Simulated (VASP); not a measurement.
# Atomic motion in the optical modes of WP₂

WP₂, orthorhombic, space group Cmc2₁ (No. 36). Drawn is one of the zone-centre modes. The arrows give direction and relative size of each atom's displacement. Modes computed with PBE in VASP (12 × 12 × 8 k-points), at the computed lattice constants.

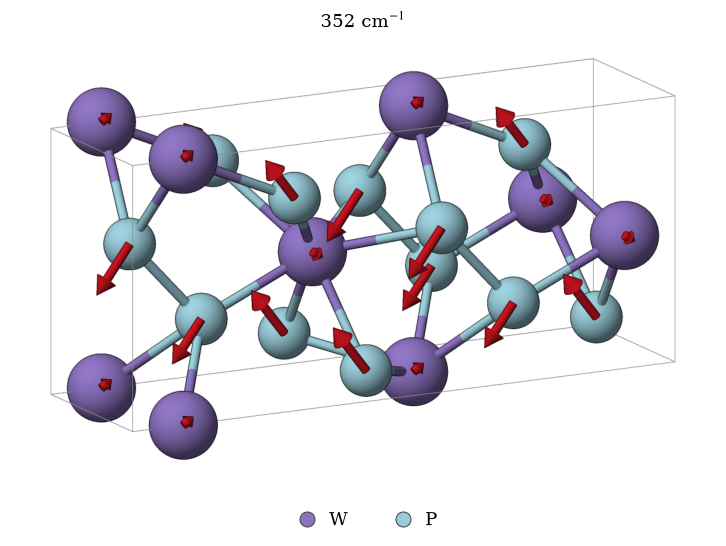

The mode at 352 cm⁻¹: P has 85 % of the kinetic energy.

Cost of the run (VASP, DFPT phonons, PBE, P2W, 6 atoms, k-mesh 12×12×8, cutoff 450 eV): 24 min of wall time on 4 MPI ranks of Intel Xeon 6975P-C (Granite Rapids), shared host.
